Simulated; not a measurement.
**Co_Al (−2) in a 54-atom cell of AlN (F-43m)**

How does the lattice of AlN (F-43m) respond to Co_Al at charge −2, and which states lie at the filling edge? The model is a cell of 54 host atoms with 1 Al taken out and 1 Co put in.

Calculated with an electronic-structure code; plane-wave PAW DFT, r2SCAN; relaxation and single points of a defect supercell at fixed charge in a uniform background.

## 1. Starting point

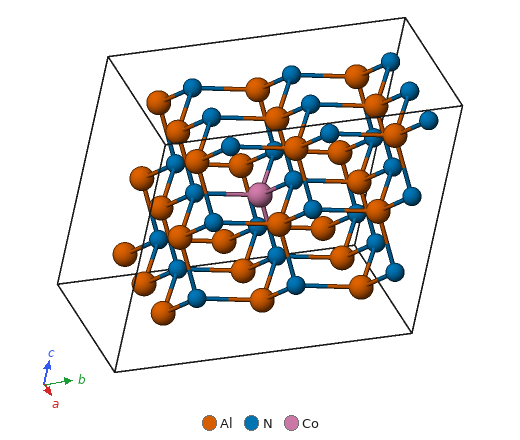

The starting structure, seen slightly off an axis (aluminium orange, nitrogen blue, cobalt pink).

The cell holds 54 atoms: 26 Al, 27 N and 1 Co. Cell: a = 9.269 Å, b = 9.269 Å, c = 9.269 Å, α = 60.0°, β = 60.0°, γ = 60.0°. It derives from AlN (space group F-43m). Nearest the centre at fractional (0.333, 0.667, 0.667): Co35 at 0.00 Å, N34 at 1.89 Å, N30 at 1.89 Å, N18 at 1.89 Å, N36 at 1.89 Å, Al23 at 3.09 Å, Al31 at 3.09 Å, Al5 at 3.09 Å. The cell carries charge −2.

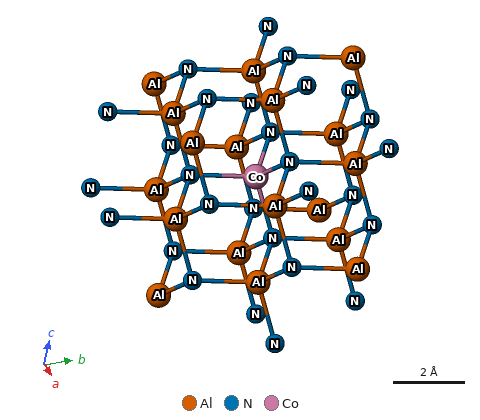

The atoms within 5 Å of the centre.

Structure file:

```xyz
54
Lattice="0.0000 6.5542 6.5542 6.5542 0.0000 6.5542 6.5542 6.5542 0.0000" Properties=species:S:1:pos:R:3 pbc="T T T"
Al    0.0000    0.0000    0.0000
N     1.0924    1.0924    1.0924
Al    2.1847    2.1847    0.0000
N     3.2771    3.2771    1.0924
Al    4.3695    4.3695    0.0000
N     5.4618    5.4618    1.0924
Al    2.1847    0.0000    2.1847
N     3.2771    1.0924    3.2771
Al    4.3695    2.1847    2.1847
N     5.4618    3.2771    3.2771
Al    6.5542    4.3695    2.1847
N     7.6466    5.4618    3.2771
Al    4.3695    0.0000    4.3695
N     5.4618    1.0924    5.4618
Al    6.5542    2.1847    4.3695
N     7.6466    3.2771    5.4618
Al    8.7389    4.3695    4.3695
N     9.8313    5.4618    5.4618
Al    0.0000    2.1847    2.1847
N     1.0924    3.2771    3.2771
Al    2.1847    4.3695    2.1847
N     3.2771    5.4618    3.2771
Al    4.3695    6.5542    2.1847
N     5.4618    7.6466    3.2771
Al    2.1847    2.1847    4.3695
N     3.2771    3.2771    5.4618
Al    4.3695    4.3695    4.3695
N     5.4618    5.4618    5.4618
Al    6.5542    6.5542    4.3695
N     7.6466    7.6466    5.4618
Al    4.3695    2.1847    6.5542
N     5.4618    3.2771    7.6466
Al    6.5542    4.3695    6.5542
N     7.6466    5.4618    7.6466
Co    8.7389    6.5542    6.5542
N     9.8313    7.6466    7.6466
Al    0.0000    4.3695    4.3695
N     1.0924    5.4618    5.4618
Al    2.1847    6.5542    4.3695
N     3.2771    7.6466    5.4618
Al    4.3695    8.7389    4.3695
N     5.4618    9.8313    5.4618
Al    2.1847    4.3695    6.5542
N     3.2771    5.4618    7.6466
Al    4.3695    6.5542    6.5542
N     5.4618    7.6466    7.6466
Al    6.5542    8.7389    6.5542
N     7.6466    9.8313    7.6466
Al    4.3695    4.3695    8.7389
N     5.4618    5.4618    9.8313
Al    6.5542    6.5542    8.7389
N     7.6466    7.6466    9.8313
Al    8.7389    8.7389    8.7389
N     9.8313    9.8313    9.8313
```

Screening for the image-charge correction: ε∞ = 4.64, ε0 = 8.51, computed on the host (DFPT, PBEsol, on the r2SCAN cell), and a cell off the functional's own equilibrium shifts the ionic part.

The cell's shortest repeat is 9.3 Å.

## 2. Geometry, r2SCAN

Each atom starts 0.05 Å or so off its site in a random direction: a symmetric start keeps its symmetry, and would miss off-centre moves and Jahn–Teller distortions. Forces are taken at one point at (¼, ¼, ¼). The cell holds 2 electrons more than the neutral one, with a uniform background that keeps it neutral on the whole.

qm2.relax/input.yaml

```yaml
crystal:
  lattice:
    - [0.0, 6.55418986, 6.55418986]
    - [6.55418986, 0.0, 6.55418986]
    - [6.55418986, 6.55418986, 0.0]
  atoms:
    - { symbol: Al, position: [0.0, 0.0, 0.0] }
    - { symbol: "N", position: [0.08333333, 0.08333333, 0.08333333] }
    - { symbol: Al, position: [0.0, 0.0, 0.33333333] }
    - { symbol: "N", position: [0.08333333, 0.08333333, 0.41666667] }
    - { symbol: Al, position: [0.0, 0.0, 0.66666667] }
    - { symbol: "N", position: [0.08333333, 0.08333333, 0.75] }
    - { symbol: Al, position: [0.0, 0.33333333, 0.0] }
    - { symbol: "N", position: [0.08333333, 0.41666667, 0.08333333] }
    - { symbol: Al, position: [0.0, 0.33333333, 0.33333333] }
    - { symbol: "N", position: [0.08333333, 0.41666667, 0.41666667] }
    - { symbol: Al, position: [0.0, 0.33333333, 0.66666667] }
    - { symbol: "N", position: [0.08333333, 0.41666667, 0.75] }
    - { symbol: Al, position: [0.0, 0.66666667, 0.0] }
    - { symbol: "N", position: [0.08333333, 0.75, 0.08333333] }
    - { symbol: Al, position: [0.0, 0.66666667, 0.33333333] }
    - { symbol: "N", position: [0.08333333, 0.75, 0.41666667] }
    - { symbol: Al, position: [0.0, 0.66666667, 0.66666667] }
    - { symbol: "N", position: [0.08333333, 0.75, 0.75] }
    - { symbol: Al, position: [0.33333333, 0.0, 0.0] }
    - { symbol: "N", position: [0.41666667, 0.08333333, 0.08333333] }
    - { symbol: Al, position: [0.33333333, 0.0, 0.33333333] }
    - { symbol: "N", position: [0.41666667, 0.08333333, 0.41666667] }
    - { symbol: Al, position: [0.33333333, 0.0, 0.66666667] }
    - { symbol: "N", position: [0.41666667, 0.08333333, 0.75] }
    - { symbol: Al, position: [0.33333333, 0.33333333, 0.0] }
    - { symbol: "N", position: [0.41666667, 0.41666667, 0.08333333] }
    - { symbol: Al, position: [0.33333333, 0.33333333, 0.33333333] }
    - { symbol: "N", position: [0.41666667, 0.41666667, 0.41666667] }
    - { symbol: Al, position: [0.33333333, 0.33333333, 0.66666667] }
    - { symbol: "N", position: [0.41666667, 0.41666667, 0.75] }
    - { symbol: Al, position: [0.33333333, 0.66666667, 0.0] }
    - { symbol: "N", position: [0.41666667, 0.75, 0.08333333] }
    - { symbol: Al, position: [0.33333333, 0.66666667, 0.33333333] }
    - { symbol: "N", position: [0.41666667, 0.75, 0.41666667] }
    - { symbol: Co, position: [0.33333333, 0.66666667, 0.66666667] }
    - { symbol: "N", position: [0.41666667, 0.75, 0.75] }
    - { symbol: Al, position: [0.66666667, 0.0, 0.0] }
    - { symbol: "N", position: [0.75, 0.08333333, 0.08333333] }
    - { symbol: Al, position: [0.66666667, 0.0, 0.33333333] }
    - { symbol: "N", position: [0.75, 0.08333333, 0.41666667] }
    - { symbol: Al, position: [0.66666667, 0.0, 0.66666667] }
    - { symbol: "N", position: [0.75, 0.08333333, 0.75] }
    - { symbol: Al, position: [0.66666667, 0.33333333, 0.0] }
    - { symbol: "N", position: [0.75, 0.41666667, 0.08333333] }
    - { symbol: Al, position: [0.66666667, 0.33333333, 0.33333333] }
    - { symbol: "N", position: [0.75, 0.41666667, 0.41666667] }
    - { symbol: Al, position: [0.66666667, 0.33333333, 0.66666667] }
    - { symbol: "N", position: [0.75, 0.41666667, 0.75] }
    - { symbol: Al, position: [0.66666667, 0.66666667, 0.0] }
    - { symbol: "N", position: [0.75, 0.75, 0.08333333] }
    - { symbol: Al, position: [0.66666667, 0.66666667, 0.33333333] }
    - { symbol: "N", position: [0.75, 0.75, 0.41666667] }
    - { symbol: Al, position: [0.66666667, 0.66666667, 0.66666667] }
    - { symbol: "N", position: [0.75, 0.75, 0.75] }
  host:
    repeats: [3, 3, 3]
    atoms:
      - { symbol: Al, position: [0.0, 0.0, 0.0] }
      - { symbol: "N", position: [0.25, 0.25, 0.25] }
total_charge: -2
basis:
  ecutwfc: 500
  xc_grid: 2
hamiltonian:
  xc: r2scan
  pseudopotentials: { kind: paw, paw: { folder: soft_1 } }
kpoints:
  mp_grid: { grid: [1, 1, 1], shift: [0.25, 0.25, 0.25] }
scf:
  occupations: { method: fixed }
  max_iter: 100
output:
  forces: true
  charged_corrections:
    epsilon: 4.64
    static_epsilon: 8.51
    defect_position: [0.333333, 0.666667, 0.666667]
relax:
  f_tol: 0.02
  max_steps: 80
  random_displacement: { amplitude: 0.05, seed: 560 }
checkpoint:
  write: "../qm2.relax.run"
  compress: false
  write_wavefunctions: true
  write_every: 100000
```

Launch:

```bash
$ dft run input.yaml --threads 4 --pin off --max-ram 7536MiB --backend cpu --events-out ev --progress --plain --runs-dir out
```

Numbers of over 12 decimals in the logs are rounded to 6 here.

Output:

```text
[... repeated set-up lines and file paths are left out, and long positions are rounded to six places ...]
Engine: dft, aarch64-unknown-linux-gnu
Pseudopotentials: kind: paw
Pseudopotential: Al, paw, valence charge 3, recommended cutoff 500 eV (meta_gga), soft_1/Al.paw
Pseudopotential: N, paw, valence charge 5, recommended cutoff 500 eV (meta_gga), soft_1/N.paw
Pseudopotential: Co, paw, valence charge 17, recommended cutoff 500 eV (meta_gga), soft_1/Co.paw
Functional definition: r2SCAN
  parameter k0 = 0.174
  parameter k1 = 0.065
  parameter a1 = 4.9479
  exchange = r2scan_x(k0 = k0, k1 = k1, a1 = a1)
  correlation = r2scan_c
Crystal: 54 atoms, lattice volume = 563.102 Å³
Basis set: ecut = 500 eV, 14331 PW (Γ), exchange–correlation on 144×144×144 points (8 copies of the dense FFT grid, shifted against one another)
Bands: 170, of which v1, the nominal top of the filled ones, is band 116 counted from 1 (115 counted from 0)
Symmetry: 1 space group operations
k-points: 1
Non-local potential: Al, projectors of the file, l = 0: 2, l = 1: 2, l = 2: 1
Non-local potential: N, projectors of the file, l = 0: 2, l = 1: 2, l = 2: 1
Non-local potential: Co, projectors of the file, l = 0: 3, l = 1: 2, l = 2: 3, l = 3: 1
PAW form: soft (Blöchl's): semilocal exchange-correlation on the pseudo side does not see the compensation charge
PAW frozen core: Al, regenerated for the run's functional (the file was generated under x = pbe(κ = 0.804, μ = 0.219515), c = pbe(β = 0.066725))
PAW frozen core: N, regenerated for the run's functional (the file was generated under x = pbe(κ = 0.804, μ = 0.219515), c = pbe(β = 0.066725))
PAW frozen core: Co, regenerated for the run's functional (the file was generated under x = pbe(κ = 0.804, μ = 0.219515), c = pbe(β = 0.066725))
PAW one-centre angular grid: Al, 302 points (default); XC on 160 Gauss nodes
PAW one-centre angular grid: N, 302 points (default); XC on 160 Gauss nodes
PAW one-centre angular grid: Co, 590 points (default); XC on 160 Gauss nodes
Initial density: superposition of atomic densities (chi_scale 0.1, normalization cell, long waves kept (reshape's long-wave potential 0.26 eV rms))
Initial wavefunctions: pseudopotential atomic-orbital guess
Functional: x = r2scan, c = r2scan; τ floored in thin density (d = 2e-4 eV/Å³)
SCF iter   1: F=—  HF=-29658.675138 eV  |F-HF|=—  |Δ(HF+E_count)|=         —  Δρ=1.61e-1  dr2=1.70e2  dr2_τ=1.33e1  ethr=3.10e-3  ⟨swp⟩=5.0  Hψ=542  notcnv=0  defer=52
preconditioner: auto → Resta (q_TF=auto, 2.353 Å⁻¹)  ε∞=3.5  [insulator: Δε(μ)=0.097 eV  Ē_g=14.901 eV  n_scr=136 (ndim 8)  ℏωp=23.4 eV  f_vac=0.000  ε∞_Penn≈3.5]
SCF iter   2: F=—  HF=-29666.172976 eV  |F-HF|=—  |Δ(HF+E_count)|=    7.50e0  Δρ=3.05e-1  dr2=5.78e2  dr2_τ=5.80e0  ethr=3.10e-3  ⟨swp⟩=5.0  Hψ=430  notcnv=0  defer=51  recentre
[...]
relax step   2: F+E_penalty+E_count = -29630.25726658 eV  Δ(F+E_penalty+E_count) = -1.616e0 eV  max|allowed force component| = 1.483e0 eV/Å  Δτ_max = 0.0551 Å  (52 SCF iters, dr2 threshold 1.00e-4 eV, accepted)
[...]
Step failed. What follows is not a result of the run: it is the report of the last solve that finished, which converged after 52 SCF iterations.
Free energy (F): -29630.257267 eV
Harris-Foulkes:  -29630.257279 eV  (|F-HF|=1.21e-5)
Internal energy: -29630.257267 eV  (E = F + TS)
E sigma→0 (E₀):  -29630.257267 eV
Fermi energy:    10.784687 eV
--- Per-component energies (eV) ---
  E_band       = -50.253424
  E_kinetic    = 4562.162484
  E_local      = -10793.749207  (includes V_loc(G=0)·N_el)
  E_nonlocal   = 1616.959455
  E_hartree    = 4471.518297
  E_xc         = -2666.298266
  E_vxc        = -3300.324829  (∫ρ·V_xc dr)
  E_paw        = -17452.751847  (= ΣΔE_a)
  E_vpaw       = -1257.139606  (= ΣTr[D̂ρ^β])
  E_aug_tail   = -0.000261  (compensation charges beyond the density's cutoff)
  E_vtau       = 178.719203  (kinetic-family band-sum trace: ∫τ·v_τ [+ j·A + Jᵃ·Aᵃ] dr)
  E_ewald      = -9365.441656
  E_core_change = -2.656266  (= ΣΔE_core)
  E_smearing   = -0.000000  (= −TS)
  E_closure    = 0.000000  (closes the sum)
  E_deformation_potential = -34.611012  (in the stress; not in F)
  Σ components = -29630.257267   (vs F -29630.257267, Δ=0.00e0)
--- Forces (eV/Å), atoms counted from 1 ---
  atom   1  Al    -0.22856647    -0.02116479    -0.32796366
  atom   2  N      0.23963655    -0.24239988     0.25232880
  [... 2 atoms left out ...]
  atom   5  Al    -0.15357595     0.79624133    -0.49885726
  [... 7 atoms left out ...]
  atom  13  Al    -0.50161430    -0.19474344     0.63365808
  [... 4 atoms left out ...]
  atom  18  N      0.66530604    -1.16275429    -0.76028210
  [... 4 atoms left out ...]
  atom  23  Al    -0.06187740     0.30776887    -0.13322164
  [... 6 atoms left out ...]
  atom  30  N     -0.41576498     0.91950103    -1.48345810
  atom  31  Al    -0.36855435    -0.28106214     0.89419418
  [... 2 atoms left out ...]
  atom  34  N     -1.11196868    -0.76618770     0.22141954
  atom  35  Co     0.15571736    -0.14270922     0.02039939
  atom  36  N      0.71955520     1.05444864     1.24284002
  [... 16 atoms left out ...]
  atom  53  Al     0.38015548    -0.63127413    -0.87231537
  [... 1 atom left out ...]
  max |Σ_I F_I| component: 8.53e-3 eV/Å
--- Charged-cell corrections in eV (Makov–Payne, q = -2.000 e, ε = 8.510) ---
  F (periodic)     = -29630.257267  (uncorrected; the corrections below are reported, never added to it)
  E_corr1          = +1.183667  (monopole, q²α_M/2εL)
  F Makov-Payne    = -29629.073600  (F + E_corr1; no measured alignment; for a localised charge, not one spread in a band: unchecked)
  no potential alignment in this run, which stands beside a crystal: run the host's input off dft write-host-input, and read the two finished runs by dft place-levels (neither reads a slab, a wire or a sheet, whose cell leaves a vacuum)
--- Band table (eV) ---
  k-point 0: bands = ["-87.2281", "-49.2899", "-49.1650", "-49.0268", [... 162 left out ...] "18.1414", "18.1716", "18.5803", "18.9384"]
End of that report.
Error: did not converge after 100 iterations: dr2 = 8.30e-4 (threshold 1.00e-4), under the density mixer `msr1`, which `scf.mixing.algorithm: auto` chose by the deck's other keys (type `scf.mixing.algorithm: msr1` to keep it); [...]
```

It took 2.7 min on 4 threads of Arm Neoverse V1, shared host; peak memory 1.2 GiB.

The run stopped without converging, so none of its numbers is a property of the system.

The program's message: “Error: did not converge after 100 iterations: dr2 = 8.30e-4 (threshold 1.00e-4), under the density mixer `msr1`, which `scf.mixing.algorithm: auto` chose by the deck's other keys (type `scf.mixing.alg …”

(Continued in part 2 of 3.)

[Logs are printed without paths, hosts, clocks, repeated set-up lines and the standing remarks that a program may print on its own settings, such as how far it seeks lower states.]

[Hosts, paths, dates, database ids (printed as entryN), source tags and the programs' standing remarks are cut or masked in the printed files.]

[A defect's name tells the site on which it was built; relaxed atoms can leave that site.]

[For some hosts the program warned that the k-mesh of the response run may be too coarse for force constants and the static dielectric constant; such warnings are not shown here.]
